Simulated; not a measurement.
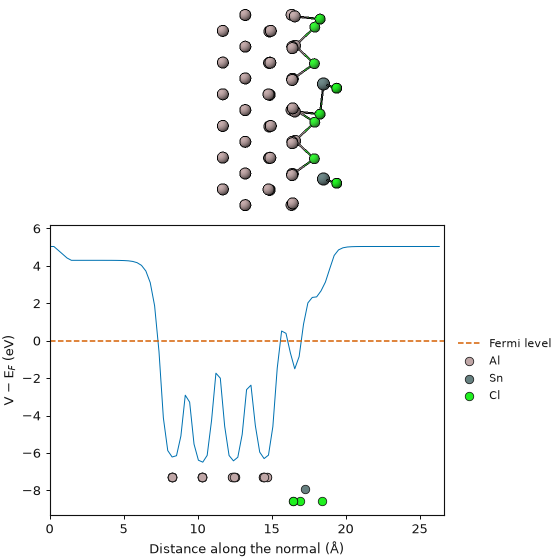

Plane-averaged electrostatic potential energy of an electron across the slab; circles at the bottom mark the heights of the atoms (positions after relaxation). The structure is drawn too. System: a (100) slab cut from Al (Fm-3m), of composition Al$_{36}$SnCl$_{4}$ (not the bulk's), ended by Al planes, 41 atoms in the cell. Method: DFT PBE+D3(BJ), scalar-relativistic, plane waves, PAW, no spin polarisation, 3×3×1 k mesh, 420 eV cutoff.

The work function is 5.04 eV at the right face and 4.30 eV at the left. The vacuum level is 0.74 eV higher at the right than at the left, so the slab carries a dipole along its normal; the ramp in the vacuum, at or near the edge of the plot, is the dipole correction that keeps each side flat. The outermost atoms are 10.1 Å apart, which leaves 16.5 Å of vacuum in a cell 26.6 Å high.

Time and hardware: the PBE+D3(BJ) relaxation behind this (41 atoms in its input) needed 39 min of wall time on 4 threads of Intel Xeon Platinum 8375C (Ice Lake), with a peak memory of 4.4 GiB. The host was shared, so the time is rough. The program was a development build.
